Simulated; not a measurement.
# Atoms in AlBO₃

AlBO₃ in the trigonal space group R3̄c, a = 4.475 Å and c = 13.737 Å. The picture shows the structure after relaxing cell and atoms with PBEsol.

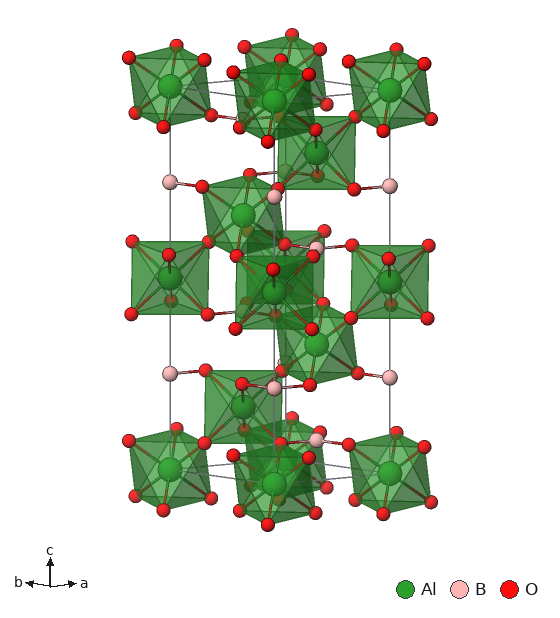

The Al atoms sit inside the shaded polyhedra. Thin lines mark the conventional cell. Atoms beyond the cell are drawn where they complete the neighbours of those inside.

Each Al has six O neighbours, 1.93 Å away, at the corners of an octahedron. Around each B lie three O, in a flat triangle, 1.38 Å away. The AlO₆ octahedra share corners with one another. Each O is bound to two Al and one B. Taken together, the bonds run through the whole crystal in three dimensions.

With 6 formula units in a cell of 238.3 Å³ the density is 3.59 g/cm³. The run says nothing on whether this crystal structure is the stable one.

The run (cell relaxation, PBEsol, AlBO3, 10 atoms, k-mesh 7×7×7, cutoff 420 eV) took 9.7 s on 8 threads of Arm Neoverse N1, shared host.
